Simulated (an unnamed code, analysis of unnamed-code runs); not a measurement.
# Moving an added hole between Mn sites in MnI2O6 (P2_1)

Question: does an added hole stay on the Mn atom where it is started in MnI2O6 (P2_1), and if so, how high is the barrier for a hop to another Mn site nearby? Model: a cell of 72 host atoms.

Method: plane-wave PAW DFT, PBEsol+U; relaxation of all atoms of a supercell at fixed charge in a uniform background; PAW set soft_1, in the unnamed code.

## (1) The structure

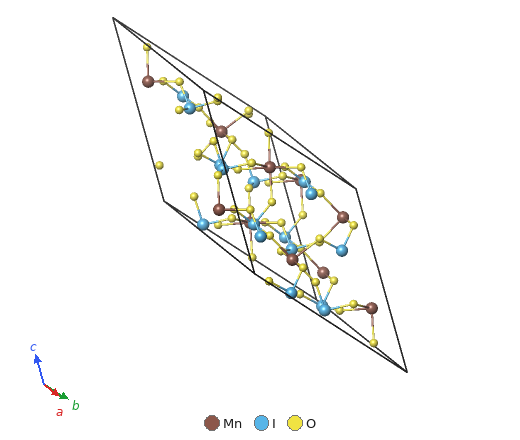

Start, viewed slightly off an axis; manganese brown, iodine blue, oxygen yellow. Bonds to atoms that aren't drawn are left out. Some periodic images of atoms are drawn too.

The cell holds 72 atoms: 8 Mn, 16 I and 48 O. Cell: a = 12.258 Å, b = 12.192 Å, c = 12.258 Å, α = 125.3°, β = 131.8°, γ = 75.9°. It derives from MnI2O6 (space group P2_1). Nearest the centre at fractional (0.470, 0.512, 0.227): O46 at 2.24 Å, O69 at 2.28 Å, O51 at 2.29 Å, O39 at 2.30 Å, O30 at 2.33 Å, O60 at 2.36 Å, Mn8 at 2.50 Å, Mn6 at 2.50 Å.

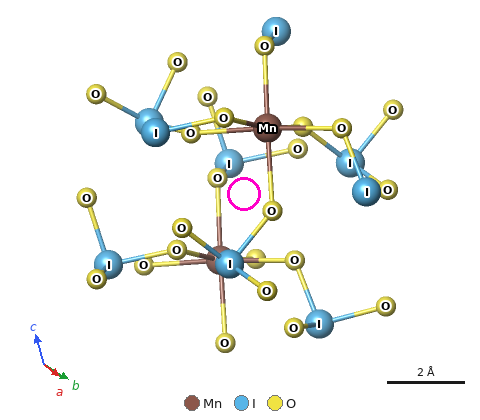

The atoms within 5 Å of the centre. A ring marks the centre wherever it is empty.

Hubbard terms: Mn d 4.0 eV. They were chosen, not fitted, to curb self-interaction in the shells named, the trial site's among them. The two sites are Mn8 and Mn6. The cell's shortest repeat is 10.0 Å. The host's moments were started antiferromagnetic in the unit cell, high spin; both sites carry the same spin direction.

## (2) The cell without the carrier

The neutral cell is relaxed first, from small random displacements, so that bond lengths and moments with the carrier can be set beside those of a relaxed cell without it.

neutral.relax/input.yaml

```yaml
crystal:
  lattice:
    - [-5.67030864, 5.00215464, 9.64762703]
    - [5.55414344, -5.00215461, 9.63149648]
    - [5.67030861, 5.00215458, -9.64762701]
  atoms:
    - { symbol: Mn, position: [0.215366, 0.488402, 0.458651], spin: 5.0 }
    - { symbol: Mn, position: [0.215366, 0.988402, 0.958651], spin: 5.0 }
    - { symbol: Mn, position: [0.715366, 0.488402, 0.958651], spin: 5.0 }
    - { symbol: Mn, position: [0.715366, 0.988402, 0.458651], spin: 5.0 }
    - { symbol: Mn, position: [0.22025, 0.011598, 0.476964], spin: -5.0 }
    - { symbol: Mn, position: [0.22025, 0.511598, 0.976964], spin: -5.0 }
    - { symbol: Mn, position: [0.72025, 0.011598, 0.976964], spin: -5.0 }
    - { symbol: Mn, position: [0.72025, 0.511598, 0.476964], spin: -5.0 }
    - { symbol: I, position: [0.340981, 0.334022, 0.243674] }
    - { symbol: I, position: [0.340981, 0.834022, 0.743674] }
    - { symbol: I, position: [0.840981, 0.334022, 0.743674] }
    - { symbol: I, position: [0.840981, 0.834022, 0.243674] }
    - { symbol: I, position: [0.159652, 0.165978, 0.756959] }
    - { symbol: I, position: [0.159652, 0.665978, 0.256959] }
    - { symbol: I, position: [0.659652, 0.165978, 0.256959] }
    - { symbol: I, position: [0.659652, 0.665978, 0.756959] }
    - { symbol: I, position: [0.082423, 0.334873, 0.516659] }
    - { symbol: I, position: [0.082423, 0.834873, 0.016659] }
    - { symbol: I, position: [0.582423, 0.334873, 0.016659] }
    - { symbol: I, position: [0.582423, 0.834873, 0.516659] }
    - { symbol: I, position: [0.431786, 0.165127, 0.497549] }
    - { symbol: I, position: [0.431786, 0.665127, -0.002451] }
    - { symbol: I, position: [0.931786, 0.165127, -0.002451] }
    - { symbol: I, position: [0.931786, 0.665127, 0.497549] }
    - { symbol: O, position: [0.231524, 0.352015, 0.523464] }
    - { symbol: O, position: [0.231524, 0.852015, 0.023464] }
    - { symbol: O, position: [0.731524, 0.352015, 0.023464] }
    - { symbol: O, position: [0.731524, 0.852015, 0.523464] }
    - { symbol: O, position: [0.421448, 0.147985, 0.629509] }
    - { symbol: O, position: [0.421448, 0.647985, 0.129509] }
    - { symbol: O, position: [0.921448, 0.147985, 0.129509] }
    - { symbol: O, position: [0.921448, 0.647985, 0.629509] }
    - { symbol: O, position: [0.193078, 0.136838, 0.907544] }
    - { symbol: O, position: [0.193078, 0.636838, 0.407544] }
    - { symbol: O, position: [0.693078, 0.136838, 0.407544] }
    - { symbol: O, position: [0.693078, 0.636838, 0.907544] }
    - { symbol: O, position: [0.020706, 0.363162, 0.80624] }
    - { symbol: O, position: [0.020706, 0.863162, 0.30624] }
    - { symbol: O, position: [0.520706, 0.363162, 0.30624] }
    - { symbol: O, position: [0.520706, 0.863162, 0.80624] }
    - { symbol: O, position: [0.404769, 0.449227, 0.469171] }
    - { symbol: O, position: [0.404769, 0.949227, 0.969171] }
    - { symbol: O, position: [0.904769, 0.449227, 0.969171] }
    - { symbol: O, position: [0.904769, 0.949227, 0.469171] }
    - { symbol: O, position: [0.269944, 0.050773, 0.705542] }
    - { symbol: O, position: [0.269944, 0.550773, 0.205542] }
    - { symbol: O, position: [0.769944, 0.050773, 0.205542] }
    - { symbol: O, position: [0.769944, 0.550773, 0.705542] }
    - { symbol: O, position: [0.17571, 0.475858, 0.750862] }
    - { symbol: O, position: [0.17571, 0.975858, 0.250862] }
    - { symbol: O, position: [0.67571, 0.475858, 0.250862] }
    - { symbol: O, position: [0.67571, 0.975858, 0.750862] }
    - { symbol: O, position: [0.025004, 0.024142, 0.949853] }
    - { symbol: O, position: [0.025004, 0.524142, 0.449853] }
    - { symbol: O, position: [0.525004, 0.024142, 0.449853] }
    - { symbol: O, position: [0.525004, 0.524142, 0.949853] }
    - { symbol: O, position: [0.120233, 0.188372, 0.535418] }
    - { symbol: O, position: [0.120233, 0.688372, 0.035418] }
    - { symbol: O, position: [0.620233, 0.188372, 0.035418] }
    - { symbol: O, position: [0.620233, 0.688372, 0.535418] }
    - { symbol: O, position: [0.097046, 0.311628, 0.181861] }
    - { symbol: O, position: [0.097046, 0.811628, 0.681861] }
    - { symbol: O, position: [0.597046, 0.311628, 0.681861] }
    - { symbol: O, position: [0.597046, 0.811628, 0.181861] }
    - { symbol: O, position: [0.358441, 0.172724, 0.229115] }
    - { symbol: O, position: [0.358441, 0.672724, 0.729115] }
    - { symbol: O, position: [0.858441, 0.172724, 0.729115] }
    - { symbol: O, position: [0.858441, 0.672724, 0.229115] }
    - { symbol: O, position: [0.306391, 0.327276, 0.935716] }
    - { symbol: O, position: [0.306391, 0.827276, 0.435716] }
    - { symbol: O, position: [0.806391, 0.327276, 0.435716] }
    - { symbol: O, position: [0.806391, 0.827276, 0.935716] }
basis:
  ecutwfc: 420
  xc_grid: 2
hamiltonian:
  xc: pbesol
  hubbard:
    sites: [{ species: Mn, l: d, u_eff: 4.0 }]
    projectors: ortho-atomic
  pseudopotentials: { kind: paw, paw: { folder: soft_1 }, xc_functional: pbe }
kpoints:
  mp_grid: { grid: [1, 1, 1] }
magnetization:
  spin_polarized: true
  initial_magnetization: 0
  spin_locking: { lock_magnetization: hard }
scf:
  occupations: { method: fermi_dirac, width: 0.01 }
  max_iter: 120
  lower_state_search: "off"
output:
  forces: true
relax:
  f_tol: 0.02
  max_steps: 70
  random_displacement: { amplitude: 0.04, seed: 1733 }
checkpoint:
  write: "../neutral.relax.run"
  compress: false
  write_wavefunctions: true
  write_every: 100000
```

The run is started by

```
dft run input.yaml --threads 8 --pin off --max-ram 17899MiB --backend cpu --events-out ev --progress --plain --runs-dir out
```

Numbers of over 12 decimals in the logs are rounded to 6 here.

The program printed:

```text
[... repeated set-up lines and file paths are left out, and long positions are rounded to six places ...]
Engine: dft, aarch64-unknown-linux-gnu
Pseudopotentials: kind: paw
Pseudopotential: Mn, paw, valence charge 15, recommended cutoff 420 eV (normal), soft_1/Mn.paw
Pseudopotential: I, paw, valence charge 17, recommended cutoff 420 eV (normal), soft_1/I.paw
Pseudopotential: O, paw, valence charge 6, recommended cutoff 420 eV (normal), soft_1/O.paw
Functional definition: PBEsol
  exchange = pbesol_x
  correlation = pbesol_c
Crystal: 72 atoms, lattice volume = 1082.445 Å³
Basis set: ecut = 420 eV, 21197 PW (Γ), exchange–correlation on 180×180×180 points (8 copies of the dense FFT grid, shifted against one another)
Bands: 412, of which v1, the nominal top of the filled ones, is band 340 counted from 1 (339 counted from 0)
Symmetry: 1 space group operations
k-points: 1
Non-local potential: Mn, projectors of the file, l = 0: 3, l = 1: 2, l = 2: 3, l = 3: 1
Non-local potential: I, projectors of the file, l = 0: 2, l = 1: 2, l = 2: 2, l = 3: 1
Non-local potential: O, projectors of the file, l = 0: 2, l = 1: 2, l = 2: 1
PAW form: soft (Blöchl's): semilocal exchange-correlation on the pseudo side does not see the compensation charge
PAW frozen core: Mn, regenerated for the run's functional, and the local potential with it (the file was generated under x = pbe(κ = 0.804, μ = 0.219515), c = pbe(β = 0.066725))
PAW frozen core: I, regenerated for the run's functional, and the local potential with it (the file was generated under x = pbe(κ = 0.804, μ = 0.219515), c = pbe(β = 0.066725))
[...]
[... 6 atoms left out ...]
  atom  46  O      0.00162232     0.00058244     0.00068942
  [... 4 atoms left out ...]
  atom  51  O      0.00113830    -0.00111821    -0.00077033
  [... 8 atoms left out ...]
  atom  60  O      0.00058590    -0.00066692     0.00023914
  [... 8 atoms left out ...]
  atom  69  O     -0.00011828     0.00107056     0.00177341
[...]
max |Σ_I F_I| component: 5.84e-5 eV/Å
--- Band table (eV) ---
  k-point 0 ↑: bands = ["-72.6689", "-72.6684", "-72.6684", "-72.6678", [... 404 left out ...] "14.1373", "15.1668", "15.4504", "15.4744"]
  k-point 0 ↓: bands = ["-72.6688", "-72.6687", "-72.6683", "-72.6681", [... 404 left out ...] "14.1373", "15.1668", "15.4506", "15.4744"]
Occupation matrices written to <dir>
--- Relaxed structure (5 steps of the walk, 5 accepted, 0 SCFs on fresh bases) ---
  F+E_penalty+E_count = -176706.12312646 eV   max|allowed force component| = 2.651e-3 eV/Å
  atoms:
    - { symbol: Mn, position: [0.214760, 0.488064, 0.458058] }
    - { symbol: Mn, position: [0.214771, 0.988035, 0.958043] }
[...]
- { symbol: Mn, position: [0.219613, 0.511132, 0.976096] }
    [... 1 atom left out ...]
    - { symbol: Mn, position: [0.719722, 0.511257, 0.476163] }
    - { symbol: I, position: [0.340842, 0.333642, 0.243644] }
[...]
- { symbol: I, position: [0.581753, 0.834513, 0.515883] }
[...]
- { symbol: O, position: [0.421358, 0.646911, 0.128757] }
[...]
- { symbol: O, position: [0.521223, 0.362338, 0.307113] }
[...]
- { symbol: O, position: [0.269620, 0.550116, 0.204857] }
    [... 4 atoms left out ...]
    - { symbol: O, position: [0.674711, 0.475492, 0.249994] }
    [... 8 atoms left out ...]
    - { symbol: O, position: [0.619722, 0.687927, 0.534632] }
    [... 8 atoms left out ...]
    - { symbol: O, position: [0.306081, 0.327047, 0.934759] }
    [... 3 atoms left out ...]
[key lines of the parts left out:]
SCF converged after 7 iterations
Magnetization: 0.0000 μB (340.0000 up, 340.0000 down)
Free energy (F): -176706.123126 eV
Fermi energy:    8.361073 (↑ 8.361067, ↓ 8.361079) eV
```

Wall time 71 s (8 threads of Arm Neoverse V2, shared host); peak memory 3 GiB.

The largest displacement from an ideal site is 0.017 Å.

[end of part 1 of 3]

[Logs are printed without paths, hosts, clocks, repeated set-up lines and the standing remarks that a program may print on its own settings, such as how far it seeks lower states.]

[Hosts, paths, dates, database ids (printed as entryN), source tags and the programs' standing remarks are cut or masked in the printed files.]
